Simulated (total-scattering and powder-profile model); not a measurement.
# Small-angle scattering by a nanoparticle of MnBiSe₂I

A sphere 2 nm across, with 147 atoms, was cut from crystalline MnBiSe₂I, and its scattering of X-rays was summed over all pairs of atoms. It lies in vacuum.

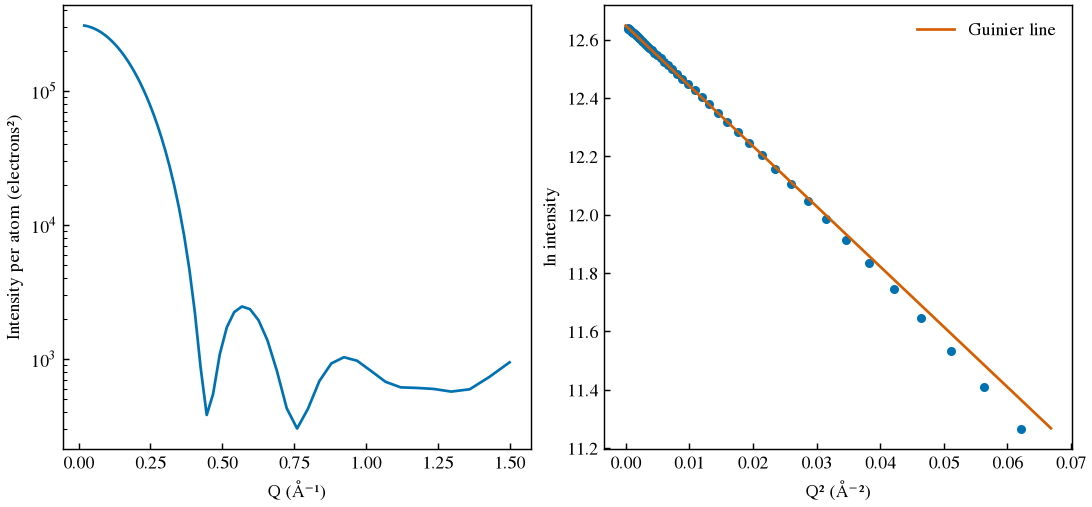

At small Q the intensity follows exp(−Q²R_g²/3). The slope of ln I against Q² is −20.7 Å², so R_g = √(3 × 20.7) = 7.9 Å; the atoms' positions give 7.7 Å. For a smooth sphere R_g = √(3/5) R, 7.7 Å for the radius of 10 Å. The first minimum, at 0.45 Å⁻¹, tells the size too: a sphere has it where QR = 4.49, so R = 10.0 Å. Whether MnBiSe₂I takes this structure at room conditions isn't tested here.

Unless a measurement is named, the values are calculated.
